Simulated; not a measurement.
# Si: thermal expansion from first principles

Si, cubic, space group Fd3̄m (No. 227); a = 5.444 Å. Computed with r²SCAN phonons from the program in the quasi-harmonic approximation.

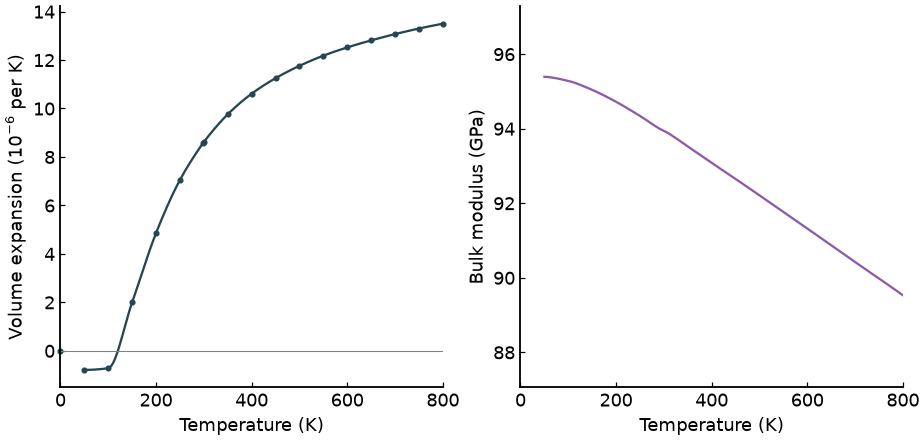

At 300 K the volume grows by 8.6 × 10⁻⁶ per kelvin, which is 2.9 × 10⁻⁶ for a length. Below about 120 K the coefficient is negative: there the crystal contracts as it warms. The bulk modulus falls from 95 GPa near 0 K to 90 GPa at 800 K. The quasi-harmonic approximation behind this lets the phonons depend on the volume and on nothing else, which fails near melting.

The crystal structure behind this run, an ordinary form of Si, was measured under non-ambient conditions.

The run (DFPT phonons and thermal expansion, r2SCAN, Si, 2 atoms, k-mesh 12×12×12, cutoff 580 eV, q-mesh 4×4×4) took 26 min on 4 threads of Arm Neoverse V2, shared host.
